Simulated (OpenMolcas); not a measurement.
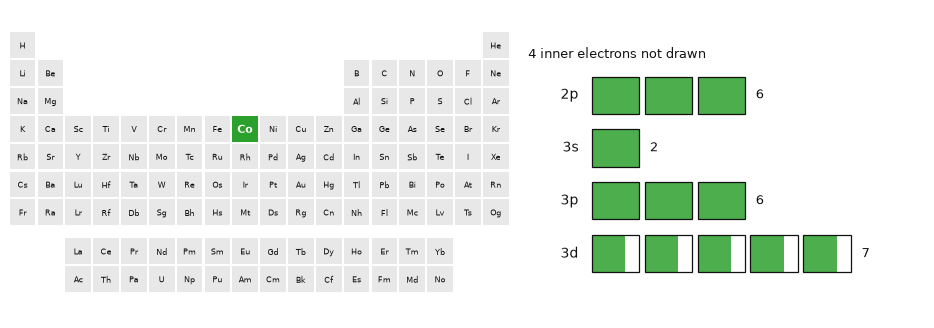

**Figure 1.** Left, the place of cobalt in the periodic table; right, the outer shells of the leading configuration of the lowest level: a box for each of the 2l + 1 orbitals, shaded by the share of the shell that is filled, with the electron count at the right.

# Co²⁺: multiconfigurational calculation

System: Co²⁺, among 3 point charges of −0.98 e at 1.72 Å, trigonal planar (D3h), whose field is part of the energies.
Method: state-averaged SS-CASPT2, IPEA shift 0.25, imaginary shift 0.1 hartree, closed shells 3s 3p correlated, active space 7 electrons in the shell 3d, basis ANO-RCC-VTZP, DKH2 scalar Hamiltonian, spin-orbit coupling by RASSI with atomic mean-field integrals (OpenMolcas).

Summary:

- outcome: converged
- energy of the lowest spin-free term: −1393.34472 hartree
- energy of the lowest spin-orbit level: −1393.34799 hartree
- CASPT2 correlation energy: −0.4993 hartree
- largest spread among components of a term: 100.9 cm⁻¹
- lowest reference weight: 0.925
- hardware: 1 thread of Intel Xeon @ 2.50GHz (Skylake/Cascade Lake), 64 GiB of memory available, shared host
- wall time: 27 s
- peak memory: 0.38 GiB

Remarks:

The components of ⁴E, which symmetry makes degenerate, are split by 101 cm⁻¹ in CASPT2. This is an artefact; the levels of such states rest on averages and are uncertain by about as much. Caveats: point charges lack covalency, field too small at true ligand charges; small active space favours high spin, ground spin may be wrong.

The input:
```
&GATEWAY
Coord
1

Co 0.0 0.0 0.0
Basis=ANO-RCC-VTZP
Group=NoSym
NoMove
AngMom=0.0 0.0 0.0
AMFI
XField
3 Angstrom 0
1.720000 0.000000 0.000000 -0.980000
-0.860000 1.489564 0.000000 -0.980000
-0.860000 -1.489564 0.000000 -0.980000
&SEWARD
&RASSCF
FileOrb=start.orb
Symmetry=1
Spin=4
nActEl=7 0 0
Inactive=9
Ras2=5
CIRoot=10 10 1
SDav=10
CIMx=300
Iter=120 100
PrWF=0.3
OrbListing=Nothing
MaxOrb=0
>>> COPY $Project.JobIph JOB001
&RASSCF
FileOrb=start.orb
Symmetry=1
Spin=2
nActEl=7 0 0
Inactive=9
Ras2=5
CIRoot=40 40 1
SDav=40
CIMx=300
Iter=120 100
PrWF=0.3
OrbListing=Nothing
MaxOrb=0
>>> COPY $Project.JobIph JOB002
&RASSI
NrOfJobIphs=2 10 40
1 2 3 4 5 6 7 8 9 10
1 2 3 4 5 6 7 8 9 10 11 12 13 14 15 16 17 18 19 20 21 22 23 24 25 26 27
28 29 30 31 32 33 34 35 36 37 38 39 40
IphNames
JOB001
JOB002
EJob
SpinOrbit
DIPRint=1.0
SOCoupling=1000.0
Subsets=2
Property=9
'ANGMOM' 1 'ANGMOM' 2 'ANGMOM' 3 'MLTPL  1' 1 'MLTPL  1' 2 'MLTPL  1' 3
'AMFI' 1 'AMFI' 2 'AMFI' 3
SOProperty=3
'ANGMOM' 1 'ANGMOM' 2 'ANGMOM' 3
>>> COPY JOB001 $Project.JobIph
&CASPT2
Multistate=10 1 2 3 4 5 6 7 8 9 10
NoMult
Frozen=5
IPEA=0.25
Imaginary=0.1
MaxIter=60
WThr=0.0 0.3 0.05
PrWF=0.5
NoMix
>>> COPY JOB002 $Project.JobIph
&CASPT2
Multistate=40 1 2 3 4 5 6 7 8 9 10 11 12 13 14 15 16 17 18 19 20 21 22
23 24 25 26 27 28 29 30 31 32 33 34 35 36 37 38 39 40
NoMult
Frozen=5
IPEA=0.25
Imaginary=0.1
MaxIter=60
WThr=0.0 0.3 0.05
PrWF=0.5
NoMix
```

The file start.orb holds starting orbitals from an earlier step. A driver script formed the levels outside the program, from RASSI's spin-orbit matrix and the CASPT2 energies (for multi-state variants, the effective Hamiltonian), averaged over the components of each term or state. The log and the time are those of the CASPT2 step.

Command:
```bash
OMP_NUM_THREADS=1 MOLCAS_MEM=1689 MOLCAS_PROJECT=a pymolcas a.inp > a.log  # once for each step of the input, in one work folder
```

The program's output (extracts):
```
--- CASPT2 ---
Orbital specifications:
      -----------------------

      Symmetry species                           1
                                                 a
      Frozen orbitals                            5
      Inactive orbitals                          4
      Active orbitals                            5
      Secondary orbitals                        45
      Deleted orbitals                           0
      Number of basis functions                 59
Type of calculation                        SS-CASPT2
      Fock operator                              state-specific
      IPEA shift                                 0.25
      Real shift                                 0.00
      Imaginary shift                            0.10
      The input orbitals will be transformed to quasi-canonical
Reference energy:       -1392.8454533178
      E2 (Non-variational):      -0.4991090253
      Shift correction:          -0.0001565564
      E2 (Variational):          -0.4992655817
      Total energy:           -1393.3447188996
      Residual norm:              0.0000006939
      Reference weight:           0.93422
      Contributions to the CASPT2 correlation energy
      Active & Virtual Only:         -0.1949581338
      One Inactive Excited:          -0.2200663344
      Two Inactive Excited:          -0.0840845571
Reference energy:       -1392.8417942407
      E2 (Non-variational):      -0.5020278282
      Shift correction:          -0.0001611970
      E2 (Variational):          -0.5021890252
      Total energy:           -1393.3439832659
      Residual norm:              0.0000006309
      Reference weight:           0.93305
      Contributions to the CASPT2 correlation energy
      Active & Virtual Only:         -0.1970410463
      One Inactive Excited:          -0.2206559140
      Two Inactive Excited:          -0.0843308679
::    CASPT2 Root  1     Total energy:  -1393.34471890
::    CASPT2 Root  2     Total energy:  -1393.34398327
::    CASPT2 Root  3     Total energy:  -1393.34398404
::    CASPT2 Root  4     Total energy:  -1393.32838501
::    CASPT2 Root  5     Total energy:  -1393.32792510
::    CASPT2 Root  6     Total energy:  -1393.32593253
::    CASPT2 Root  7     Total energy:  -1393.32591830
::    CASPT2 Root  8     Total energy:  -1393.27559192
::    CASPT2 Root  9     Total energy:  -1393.27559274
::    CASPT2 Root 10     Total energy:  -1393.22977485
--- CASPT2 ---
Orbital specifications:
      -----------------------

      Symmetry species                           1
                                                 a
      Frozen orbitals                            5
      Inactive orbitals                          4
      Active orbitals                            5
      Secondary orbitals                        45
      Deleted orbitals                           0
      Number of basis functions                 59
Type of calculation                        SS-CASPT2
      Fock operator                              state-specific
      IPEA shift                                 0.25
      Real shift                                 0.00
      Imaginary shift                            0.10
      The input orbitals will be transformed to quasi-canonical
Reference energy:       -1392.7588450448
      E2 (Non-variational):      -0.5104706557
      Shift correction:          -0.0001538500
      E2 (Variational):          -0.5106245058
      Total energy:           -1393.2694695506
      Residual norm:              0.0000001426
      Reference weight:           0.93218
      Contributions to the CASPT2 correlation energy
      Active & Virtual Only:         -0.2006486150
      One Inactive Excited:          -0.2248502127
      Two Inactive Excited:          -0.0849718281
Reference energy:       -1392.7588450448
      E2 (Non-variational):      -0.5104688807
      Shift correction:          -0.0001541880
      E2 (Variational):          -0.5106230687
      Total energy:           -1393.2694681135
      Residual norm:              0.0000001421
      Reference weight:           0.93217
      Contributions to the CASPT2 correlation energy
      Active & Virtual Only:         -0.2006296551
      One Inactive Excited:          -0.2248674006
      Two Inactive Excited:          -0.0849718250
::    CASPT2 Root  1     Total energy:  -1393.26946955
::    CASPT2 Root  2     Total energy:  -1393.26946811
::    CASPT2 Root  3     Total energy:  -1393.26757005
::    CASPT2 Root  4     Total energy:  -1393.26751956
::    CASPT2 Root  5     Total energy:  -1393.26313663
::    CASPT2 Root  6     Total energy:  -1393.26309312
::    CASPT2 Root  7     Total energy:  -1393.25998434
::    CASPT2 Root  8     Total energy:  -1393.25999349
::    CASPT2 Root  9     Total energy:  -1393.25953095
::    CASPT2 Root 10     Total energy:  -1393.25885885
::    CASPT2 Root 11     Total energy:  -1393.25885787
::    CASPT2 Root 12     Total energy:  -1393.25706402
::    CASPT2 Root 13     Total energy:  -1393.25706436
::    CASPT2 Root 14     Total energy:  -1393.25421980
::    CASPT2 Root 15     Total energy:  -1393.24139660
::    CASPT2 Root 16     Total energy:  -1393.24138899
::    CASPT2 Root 17     Total energy:  -1393.23119589
::    CASPT2 Root 18     Total energy:  -1393.23115298
::    CASPT2 Root 19     Total energy:  -1393.23894181
::    CASPT2 Root 20     Total energy:  -1393.22933295
::    CASPT2 Root 21     Total energy:  -1393.22925158
::    CASPT2 Root 22     Total energy:  -1393.22136297
::    CASPT2 Root 23     Total energy:  -1393.22136167
::    CASPT2 Root 24     Total energy:  -1393.22083577
::    CASPT2 Root 25     Total energy:  -1393.22619541
::    CASPT2 Root 26     Total energy:  -1393.22615134
::    CASPT2 Root 27     Total energy:  -1393.22321126
::    CASPT2 Root 28     Total energy:  -1393.22320757
::    CASPT2 Root 29     Total energy:  -1393.17379152
::    CASPT2 Root 30     Total energy:  -1393.17373777
```

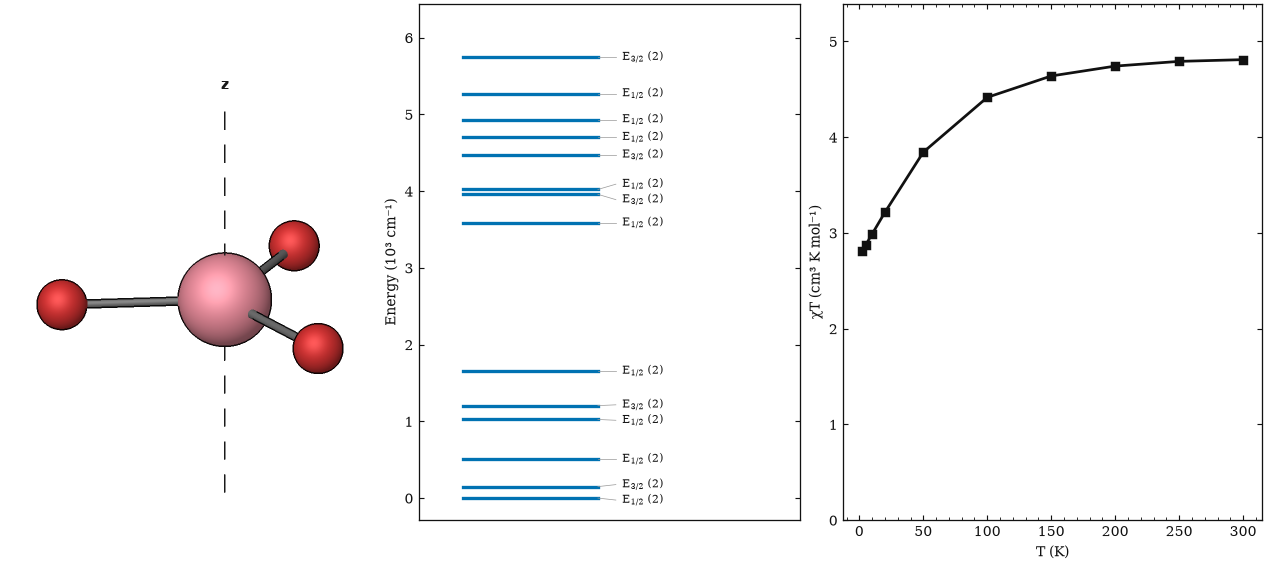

**Figure 2.** Co²⁺ (3d⁷) among 3 point charges of −0.98 e at 1.72 Å, arranged as: trigonal planar (D3h), with its levels and susceptibility. Labels give the representation in O, Td, D4 or D3 as the site allows (double group for half-integer spin) where it could be assigned and, in brackets, the degeneracy; spin-free states, where drawn, share the zero of the spin-orbit levels. Powder susceptibility by Van Vleck's formula. The ground level is E₁/₂, a Kramers doublet, 100 % from states of spin multiplicity 4. Its principal g values are 1.68, 6.54 and 6.54, easy-plane. The next level lies at 149 cm⁻¹ (E₃/₂). χT is 2.81 cm³ K mol⁻¹ at 2 K and 4.81 at 300 K, an effective moment of 6.20 μB.
